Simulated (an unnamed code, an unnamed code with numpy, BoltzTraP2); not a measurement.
# Ca2Si: |S| of electrons against n = N_ionised, fitted and tested on a withheld row

System: Ca2Si, 2 Ca and 1 Si in the cell, space group Fm-3m. Cell as run: a = 4.951, b = 4.951, c = 4.951 Å, angles 60.0, 60.0, 60.0°, 3 atoms. From the study “What limits the mobility in Ca2Si”.

Method: DFT LDA, scalar-relativistic, plane waves, PAW (unnamed code). Settings shared by all rows: cutoff 420 eV. The relaxation-time mobilities include in-scattering, computed again from the inputs after a first pass without it. The continuum model cannot tell whether a carrier traps itself on a few atoms, as holes do in many halides and oxides. Two models stand side by side: the polaron model dresses the carrier and counts polar modes alone, while the relaxation-time model keeps the bare mass and adds acoustic and impurity scattering, so their mobilities need not agree. Hellwarth's formula also reads low where kT is well under the phonon energy, by about 3kT/2ħω. These are closed-form models on parabolic, isotropic bands, good for trends.

Parabolic valleys; elastic rates added, polar scattering with in-scattering (Rode's ladder).

Results; the value marked ? is withheld:

| n = N_ionised (cm⁻³) | \|S\| of electrons (μV/K) |
| --- | --- |
| 1.000e15 | 1021 |
| 1.000e16 | 824 |
| 1.000e17 | ? |
| 1.000e18 | 445 |
| 1.000e19 | 267 |
| 1.000e20 | 111 |

What |S| of electrons should the row at n = N_ionised = 1.000e17 cm⁻³ hold? Fit a suitable law to the other rows.

**Law.** For a non-degenerate semiconductor the Seebeck coefficient moves by (k/e) ln 10 = 198 μV/K for each decade of carriers, a straight line in log10 n. Only rows with |S| over 200 μV/K (a picked bound, near the onset of degeneracy) and past any maximum of |S| are used. In symbols, S = c0 + c1 log10 n, with |S| of electrons in μV/K.

**Fit.** Least squares on 4 rows: the means are 17 for log10 n and 639.25 for the value; the sums about the means are Sxx = 10 and Sxy = -1887. So c1 = Sxy/Sxx = -188.7 and c0 = 639.25 − c1 × 17 = 3847.15.

| n = N_ionised (cm⁻³) | log10 n | computed | fit | computed − fit |
| --- | --- | --- | --- | --- |
| 1.000e15 | 15 | 1021 | 1016.7 | 4.3 |
| 1.000e16 | 16 | 824 | 828.0 | -4.0 |
| 1.000e18 | 18 | 445 | 450.6 | -5.6 |
| 1.000e19 | 19 | 267 | 261.9 | 5.1 |

The slope is -189 μV/K a decade, 95 % of the non-degenerate 198.

**Prediction.** At n = N_ionised = 1.000e17 cm⁻³, log10 n = 17, so the law predicts 639.3 μV/K. The computed value is 630 μV/K, 9.3 below the prediction (1.4 % of it). The row lies between fitted rows, so this is an interpolation. The miss is 1.9 times the rms residual of the fit, 4.8.

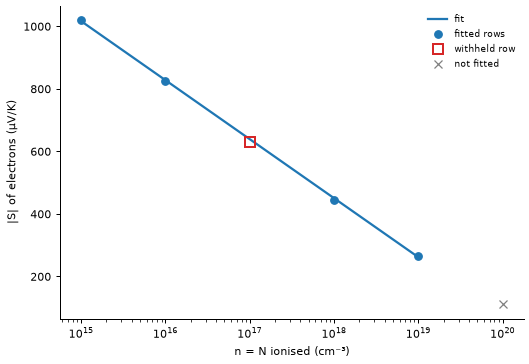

The rows, the fitted law and the withheld row.

Wall times in the study that this comes from, which may hold more runs than are used here (LDA, Ca2Si, 3 atoms), all on 2 threads of Arm Neoverse V2, shared host:

| program | run | k-mesh | cutoff | dense mesh | runs | wall time |
| --- | --- | --- | --- | --- | --- | --- |
| unnamed code | SCF | 4×4×4 | 420 eV | – | 1 | 0.65 s |
| unnamed code | cell relaxation | 8×8×8 | 420 eV | – | 2 | 3.1 to 4.3 s each |
| unnamed code | SCF | 8×8×8 | 420 eV | – | 2 | 1.6 to 1.9 s each |
| unnamed code | SCF, dense-mesh levels and bands, from a saved state | 8×8×8 | 420 eV | 14×14×14 | 1 | 4.2 s |
| unnamed code | SCF and states at listed k-points, from a saved state | 8×8×8 | 420 eV | – | 1 | 3.8 s |
| BoltzTraP2 | BoltzTraP2 interpolation and integration | – | – | 14×14×14 | 1 | 3.8 s |
| unnamed code | SCF and states at listed k-points | 8×8×8 | 420 eV | – | 4 | 1.6 to 2.9 s each |
| unnamed code | relaxation of atoms and states at listed k-points | 8×8×8 | 420 eV | – | 2 | 7.9 to 8.2 s each |
| unnamed code | DFPT phonons | 8×8×8 | 420 eV | – | 1 | 43 s |

[Hosts, paths, dates, database ids (printed as entryN), source tags and the programs' standing remarks are cut or masked in the printed files.]
